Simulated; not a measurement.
# NaCaVO4 (Cmcm): Mo_V, q = −1, part 2 of 2

Wanted: the geometry of Mo_V at charge −1 in NaCaVO4 (Cmcm), and the states that it brings. We take a cell of 28 host atoms with 1 V taken out and 1 Mo put in.

Plane-wave PAW DFT, PBEsol; relaxation and single points of a defect supercell at fixed charge in a uniform background.

So far: The starting structure; Relaxing the atoms, PBEsol.

**2. Relaxing the atoms, PBEsol (continued)**

Level of this step: plane-wave PAW DFT, PBEsol; relaxation of all atoms of a defect supercell at fixed charge in a uniform background; PAW set soft_1.

The steps of the relaxation:

```
step  energy less that of the first step (eV)  largest force component (eV/Å)
   1                                   0.0000                          6.8082
   2                                  -1.5526                          1.9658
   3                                  -1.9110                          0.3501
   4                                  -1.9658                          0.3444
   5                                  -1.9813                          0.1414
   6                                  -1.9779                          0.1839
   7                                  -1.9924                          0.0570
   8                                  -1.9944                          0.0721
   9                                  -1.9970                          0.0691
  10                                  -1.9979                          0.0497
  11                                  -1.9983                          0.0207
  12                                  -1.9985                          0.0170
```

Relaxation step 6 was tried and not accepted.

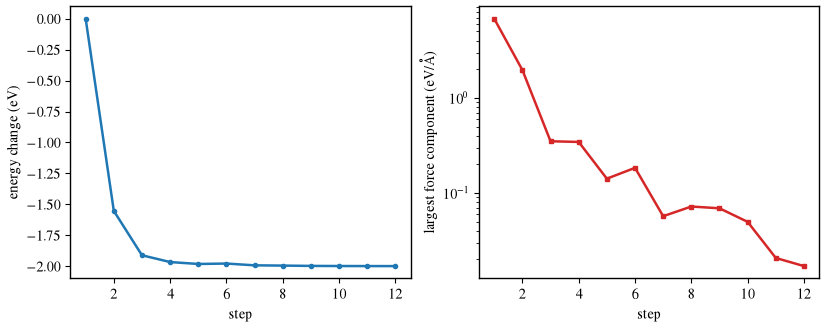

Energy and largest force along the relaxation.

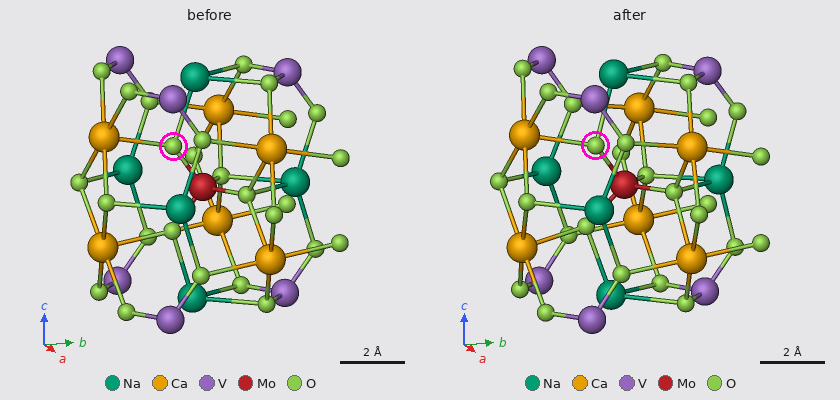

Before and after: the atoms that start within 5 Å of the centre. O20, which moves most, is ringed if it is among them.

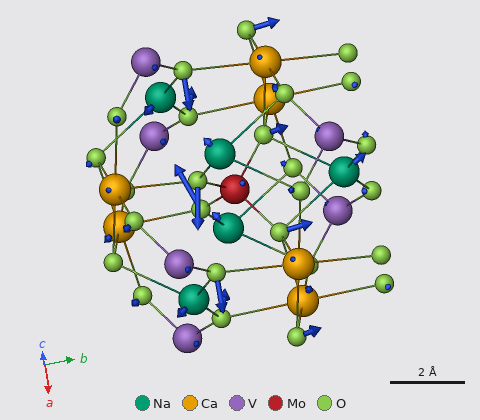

Displacements in the relaxation from the typed sites near the centre, exaggerated, the mean shift taken out; the longest in the cell stands for 0.38 Å.

The atoms that moved most (Å, from the sites as typed, ahead of the random displacement, the mean shift of all atoms taken out):

```
atom      dx      dy      dz  length
 O20   0.374  -0.054   0.063   0.383
 O14  -0.336  -0.127   0.049   0.363
 O15   0.264   0.003  -0.074   0.274
 O28  -0.019   0.218   0.039   0.222
 O17  -0.197   0.052  -0.029   0.206
 O23  -0.043   0.153  -0.040   0.163
 Na4  -0.069   0.114   0.021   0.135
 Na3   0.049  -0.082  -0.063   0.115
```

The relaxed structure:

```xyz
28
Lattice="5.8495 0.0000 0.0000 0.0000 9.2530 0.0000 0.0000 0.0000 7.1063" Properties=species:S:1:pos:R:3 pbc="T T T"
Na    0.0547    7.6457    5.3232
Na    2.8654    2.9189    5.3818
Na    0.0505    1.5868    1.7218
Na    2.8571    6.4095    1.8064
Ca   -0.0024    4.6236    3.5864
Ca    2.9336   -0.0080    3.5888
Ca   -0.0528    4.6672   -0.0185
Ca    2.9640   -0.0521   -0.0256
V     0.0149    1.4041    5.3016
V     2.9088    5.9822    5.3431
V     0.0037    7.8672    1.7846
Mo    2.9206    3.2911    1.8178
O     0.0066    6.9186    0.3812
O     2.5897    2.1523    0.4663
O     0.2653    2.3641    3.8971
O     2.8730    6.9900    3.9807
O    -0.1954    2.4133    6.6768
O     2.9322    6.9518    6.7349
O     0.0005    6.8907    3.1666
O     3.3005    2.2255    3.2150
O     1.4422    0.3502    5.3875
O     4.3174    4.9346    5.3182
O     1.4730    4.4393    1.7451
O     4.4416    8.9063    1.7758
O     1.4912    4.9393    5.3505
O     4.4681    0.2997    5.2892
O     1.4439    8.8699    1.7967
O     4.3174    4.5046    1.8243
```

The largest force component ends at 0.0170 eV/Å, within the tolerance of 0.02 eV/Å. The energy fell by 2.00 eV, counted from the randomly displaced start.

Neighbours of Mo12 at the end:

```
atom  distance (Å)
 O20         1.798
 O14         1.798
 O23         1.849
 O28         1.850
 Na4         3.119
 Na3         3.339
 O15         3.498
 Na2         3.562
```

**3. Single point**

The relaxed structure is kept and the sampling changed to a 2×2×2 shifted mesh. This run also reports how far each state near the gap is spread, and the spin density at the nuclei.

The sampling is now a 2×2×2 shifted mesh.

qm1_M2.point/input.yaml reads:

```yaml
crystal:
  checkpoint: "../qm1_M2.relax.run"
  host: checkpoint
total_charge: -1
basis:
  ecutwfc: 420
  xc_grid: 2
hamiltonian:
  xc: pbesol
  pseudopotentials: { kind: paw, paw: { folder: soft_1 }, xc_functional: pbe }
kpoints:
  mp_grid: { grid: [2, 2, 2], shift: [0.5, 0.5, 0.5] }
magnetization:
  spin_polarized: true
  initial_magnetization: 2
  spin_locking: { lock_magnetization: hard }
scf:
  occupations: { method: fermi_dirac, width: 0.01 }
  max_iter: 100
output:
  forces: true
  eigenvalues: true
  charged_corrections:
    epsilon: [3.41, 3.4, 3.29]
    static_epsilon: [23.61, 8.76, 7.34]
    defect_position: [0.5, 0.352057, 0.25]
  eigenstates: { localisation: true }
  populations: true
  efg: {}
checkpoint:
  read: "../qm1_M2.relax.run"
  write: "../qm1_M2.point.run"
  compress: false
  write_wavefunctions: false
  write_every: 100000
```

Started as:

```bash
$ dft run input.yaml --threads 4 --pin off --max-ram 15073MiB --backend cpu --events-out ev --progress --plain --runs-dir out
```

Numbers of over 12 decimals in the logs are rounded to 6 here.

The program printed:

```text
[...]
crystal.checkpoint: the structure is that of <dir>, a `relax` run, at its step 12: its result, under pbesol at a charge of -1 e; 28 atoms read, 1 with a starting moment; crystal.structure_sha256 for this input is
Mo: output.efg is read without spin–orbit coupling, which moves field gradients at and beside such atoms by some per cent and up to a factor of two; PAW files take it under magnetization.noncollinear and magnetization.spin_orbit
[...]
Crystal: 28 atoms, lattice volume = 384.635 Å³
Basis set: ecut = 420 eV, 7527 PW (Γ), exchange–correlation on 80×128×96 points (8 copies of the dense FFT grid, shifted against one another)
Bands: 142, of which v1, the nominal top of the filled ones, is band 113 counted from 1 (112 counted from 0)
Symmetry: 1 space group operations
[...]
k-points: 4 of 8 (time reversal used)
[...]
Stability of the state it starts from, as read at its close in the collinear treatment: not read negative (Ritz values of 1 − χ₀K, real part plus size of imaginary part, from 0.80 to 0.87, by its mixing steps under no symmetry); [...]
Starting moments: Σ|m| = 2 μB on 1 of 28 sites; this step starts from the density that it was given
[...]
iter 1 solved again at ethr=5.50e-6 eV; its pass at ethr=3.10e-3 eV (dr2=1.24e-2 eV) is discarded
[...]
SCF iter  18: F=-35627.181837 eV  HF=-35627.181837 eV  |F-HF|=1.99e-9  |Δ(HF+E_count)|=   1.32e-9  Δρ=6.08e-7 (↑6.08e-7 ↓1.85e-7)  dr2=2.53e-9  dr2_m=3.20e-10  M=2.000 μB ∫|m|=2.152 μB  ethr=2.28e-11  ⟨swp⟩=2.0  Hψ=2068  notcnv=0
SCF 1 converged in 18 iterations: F = -35627.181837 eV  dr2 = 2.53e-9
[...]
SCF converged after 18 iterations
[...]
Magnetization: 2.0000 μB (114.0000 up, 112.0000 down)
Absolute magnetization: 2.1617 μB (∫|ρ↑−ρ↓|, with the PAW one-centre terms)
[...]
Per-site moments (μB) at R_I (Å): [(0.00155853, 0.942015), (0.00134201, 0.955470), (0.00296814, 0.956077), [... 25 left out ...]
Free energy (F): -35627.181837 eV
[...]
Internal energy: -35627.178013 eV  (E = F + TS)
E sigma→0 (E₀):  -35627.179925 eV
Entropy (-TS):   -0.003824 eV (-0.137 meV/atom)
Fermi energy:    8.830393 (↑ 8.830393, ↓ 6.889959) eV
[...]
--- Forces (eV/Å), atoms counted from 1 ---
  atom   1  Na    -0.00017880    -0.00172292    -0.00415440
  atom   2  Na     0.00411052     0.00300294     0.00133023
  atom   3  Na     0.00313480    -0.00188333    -0.00391484
  atom   4  Na     0.00375206     0.00216024     0.00200504
  [... 7 atoms left out ...]
  atom  12  Mo     0.03851963     0.00697102     0.02694369
  [... 1 atom left out ...]
  atom  14  O     -0.00451591    -0.00621539    -0.01019502
  atom  15  O     -0.02222267    -0.00133768     0.00479446
  [... 1 atom left out ...]
  atom  17  O     -0.04177239     0.01584979     0.01115016
  [... 2 atoms left out ...]
  atom  20  O     -0.01448281     0.02015469    -0.02925287
  [... 2 atoms left out ...]
  atom  23  O      0.01410271     0.01687986    -0.01594990
  [... 4 atoms left out ...]
  atom  28  O     -0.03413509    -0.04447994    -0.00028560
  max |Σ_I F_I| component: 3.47e-6 eV/Å
--- PAW observables at the nuclei: V_zz in 10²¹ V/m², potentials from the cell's mean, atoms counted from 1 ---
  [... 2 lines on atoms farther from the defect left out ...]
  atom   2  Na V_zz =    -1.048378   η = 0.6563   by run symmetry: allowed
            electrostatic potential = -978.610981 V   contact ρ = 5895.110958 e/Å³   contact ρ_s (e/Å³): all electrons +0.043832, valence +0.042669
  atom   3  Na V_zz =    -1.283208   η = 0.3723   by run symmetry: allowed
[...]
atom   4  Na V_zz =    -1.740930   η = 0.3488   by run symmetry: allowed
[...]
atom  12  Mo V_zz =    +2.643875   η = 0.7063   by run symmetry: allowed
[...]
atom  14  O  V_zz =    -2.230711   η = 0.9207   by run symmetry: allowed
[...]
atom  15  O  V_zz =    +1.193205   η = 0.7757   by run symmetry: allowed
[...]
atom  17  O  V_zz =    +1.194635   η = 0.9918   by run symmetry: allowed
[...]
atom  20  O  V_zz =    -2.417527   η = 0.7903   by run symmetry: allowed
[...]
atom  23  O  V_zz =    -2.652822   η = 0.9235   by run symmetry: allowed
[...]
atom  28  O  V_zz =    +2.624273   η = 0.9254   by run symmetry: allowed
[...]
F Makov-Payne    = n/a  (the rows are of the electrons' constant alone; dft place-levels tells what screens the charge)
[...]
--- Band table (eV; the first three rows and the last of 8) ---
[...]
[... further k-points left out ...]
--- Löwdin populations: 28 sites ---
  site symbol       q [e]    m [muB]
     0     Na      8.2933     0.0096
     1     Na      8.2942     0.0050
     2     Na      8.2989     0.0133
     3     Na      8.2954     0.0111
  [... 7 atoms left out ...]
    11     Mo     12.7025     0.7483
  [... 1 atom left out ...]
    13      O      6.7773     0.0581
    14      O      6.8690    -0.0029
  [... 1 atom left out ...]
    16      O      6.8696    -0.0022
  [... 2 atoms left out ...]
    19      O      6.7745     0.0552
  [... 2 atoms left out ...]
    22      O      6.8849     0.0503
  [... 4 atoms left out ...]
    27      O      6.8839     0.0537
  spilling = 0.007869 (of n_electrons = 226.000000)
```

The job ended after 39 s (4 threads of Arm Neoverse V1, shared host; peak memory 1.4 GiB).

Under PBEsol at a 2×2×2 shifted mesh the largest force component on this structure is 0.06 eV/Å.

From eigenstates.tsv, first k-point; energies on the run's zero. The participation number counts the atoms that a state is spread over, of 28; bands count from 0.

```
spin  band  energy (eV)  occupation  participation  largest share on  share
down   106        4.534        1.00           11.5               O18   0.16
down   107        4.622        1.00           12.3               O19   0.16
down   108        4.674        1.00           10.3               O13   0.19
down   109        4.704        1.00           10.1               O17   0.18
down   110        4.777        1.00            7.9               O17   0.22
down   111        4.823        1.00            5.8               O15   0.31
down   112        8.956        0.00            6.5              Mo12   0.33
down   113        9.092        0.00            5.2               V11   0.35
down   114        9.163        0.00            5.0               V10   0.39
down   115        9.198        0.00            4.7               V11   0.42
down   116        9.251        0.00            7.0              Mo12   0.27
  up   108        4.663        1.00           11.0               O13   0.18
  up   109        4.701        1.00           10.7               O17   0.16
  up   110        4.761        1.00            8.1               O17   0.22
  up   111        4.805        1.00            5.7               O15   0.32
  up   112        8.136        1.00            3.3              Mo12   0.52
  up   113        8.787        0.99            6.7                V9   0.30
  up   114        8.864        0.03            5.4               V11   0.36
  up   115        8.918        0.00            7.5              Mo12   0.23
  up   116        8.963        0.00            6.5               V10   0.29
  up   117        8.997        0.00            8.4                V9   0.23
  up   118        9.033        0.00            7.8                V9   0.22
```

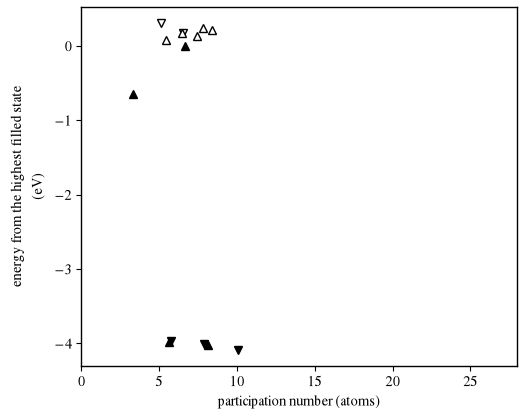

States next to the filling edge at the first k-point: energy against spread. Filled marks are occupied, open marks empty; triangles up and down are the spins.

Valence electrons by atom (Löwdin), nearest atoms first, with the excess over far atoms of the same element, which can also hold differences between inequivalent host sites (the log counts sites from 0):

```
atom  distance from the centre (Å)  electrons  excess
Mo12                          0.05     12.703       -
 O14                          1.75      6.777  -0.132
 O20                          1.81      6.775  -0.135
 O28                          1.87      6.884  -0.025
 O23                          1.87      6.885  -0.024
 Na4                          3.15      8.295   0.002
 Na3                          3.33      8.299   0.006
 O15                          3.52      6.869  -0.040
```

The largest moments in the atoms' spheres: Mo12 0.36, V9 0.32, V10 0.18, V11 0.13, O28 0.04, O14 0.04 μB.

Isotropic hyperfine couplings from the contact spin densities (Fermi contact term with core polarisation, no dipolar part), the largest:

```
atom  isotope  distance from the centre (Å)  contact spin density (e/Å³)  A (MHz)
Mo12     95Mo                          0.05                         2.30    -49.8
  V9      51V                          4.93                       -0.262    -22.8
 V10      51V                          4.47                       -0.187    -16.3
 Na3     23Na                          3.33                        0.144     12.6
 V11      51V                          5.46                       -0.139    -12.2
 Na1     23Na                          6.33                        0.107      9.4
 Na4     23Na                          3.15                       0.0951      8.3
 O23      17O                          1.87                       0.0891     -4.0
 O28      17O                          1.87                       0.0872     -3.9
 Na2     23Na                          3.52                       0.0438      3.8
```

**4. A series in k-mesh**

qm1_M2.s0/input.yaml, as its differences from qm1_M2.point/input.yaml of step 3:

```diff
@@ -11,3 +11,3 @@
 kpoints:
-  mp_grid: { grid: [2, 2, 2], shift: [0.5, 0.5, 0.5] }
+  mp_grid: { grid: [1, 1, 1] }
 magnetization:
@@ -26,8 +26,5 @@
     defect_position: [0.5, 0.352057, 0.25]
-  eigenstates: { localisation: true }
-  populations: true
-  efg: {}
 checkpoint:
   read: "../qm1_M2.relax.run"
-  write: "../qm1_M2.point.run"
+  write: "../qm1_M2.s0.run"
   compress: false
```

Single points on the same structure, on Arm Neoverse V1, shared host:

```
            setting  threads  energy less the last (eV)  largest force (eV/Å)  SCF cycles   time  peak memory (GiB)
        1x1x1 Gamma        4                     0.6381                 0.605          18  6.5 s               0.67
1x1x1 quarter point        4                     0.0223                 0.018          10  7.2 s               0.89
  1x1x1 zone corner        4                    -0.4313                 0.328          33  9.4 s                0.8
        2x2x2 Gamma        4                    -0.0137                 0.115          17   33 s                1.7
        3x3x3 Gamma        4                     0.0000                 0.078          19  2 min                2.0
```

From the caveats of place-levels on the PBEsol run of this state at a 2×2×2 shifted mesh, each cut to its opening words:

- charge −1 (2 μB): it parts from the run at its places by a charge that spreads by about 3.1 Å along one vector (1.6 Å or more is wide), by its potential at epsilon [3.41, 3.4, [...]
- charge −1 (2 μB): a band-filling correction moves a carrier to the host's band edge, which changes its energy by -0.135 eV
- charge −1 (2 μB): its alignment with the host at atomic sites is doubtful: the mean over the far sites moves by -0.1398 eV from their farther parts to their nearer, more than [...]
- charge −1 (2 μB): its moments differ from the host's by 1.6 Bohr magnetons in all (their sizes sum to 1.6), and by over 0.25 at 1 of the sites, 1 far from the defect: check that [...]
- charge −1 (2 μB): its displacements don't fall off away from the defect: farther atoms stand 0.051 Å off the host's places

**5. Results**

| Property | Result |
| --- | --- |
| charge | −1 |
| total moment | 2.00 μB, locked in the input |
| energy over the lowest state of this charge, uncorrected | 0.10 eV |
| energy gained in the first finished relaxation of this state as set up | 2.00 eV, from the randomly displaced start |
| largest displacement from the ideal sites | 0.38 Å |
| neighbours of Mo12 | O 1.80, O 1.80, O 1.85, O 1.85, Na 3.12, Na 3.34 Å |
| move of Mo12 off its site | 0.04 Å |
| states at the filling edge | filled in part |

What this shows: At charge −1 the cell relaxes by 2.00 eV from its start (a figure that depends in part on that start) in its first finished relaxation; after the last one (PBEsol) atoms stand up to 0.38 Å from the ideal sites. place-levels (PBEsol) holds charge −1 at 2 μB (lowest) and 0 μB (0.11 eV over the lowest), and puts (0/−1) at 3.67 eV (with band filling) above the valence top, with a gap of 3.67 eV. Another run of this charge, with another spin or start, lies 0.10 eV lower under PBEsol at a 2×2×2 shifted mesh, a margin that sampling or further relaxation can turn. The energy fell by 1.999 eV from the randomly displaced start; against the sites as typed, O20 ends farthest off, by 0.38 Å, once the mean shift is taken out. Against a neutral run at the same places, place-levels reads the difference in charge as wide (3.06 Å where it is widest against the cell, wide from 1.60 Å); the carrier so read can be that of either run. Under PBEsol at a 2×2×2 shifted mesh, some levels at the filling edge are filled in part, under a smearing of 0.01 eV. Under PBEsol at a 2×2×2 shifted mesh, the place-levels run that reads this state adds a band-filling term of -0.13 eV, which it does where it finds carriers beyond a band edge of the host. Limits: the images are only 5.8 Å apart; PBEsol makes the gap too small and tends to spread out bound carriers.

[Logs are printed without paths, hosts, clocks, repeated set-up lines and the standing remarks that a program may print on its own settings, such as how far it seeks lower states.]

[Hosts, paths, dates, database ids (printed as entryN), source tags and the programs' standing remarks are cut or masked in the printed files.]

[A defect's name tells the site on which it was built; relaxed atoms can leave that site.]

[For some hosts the program warned that the k-mesh of the response run may be too coarse for force constants and the static dielectric constant; such warnings are not shown here.]
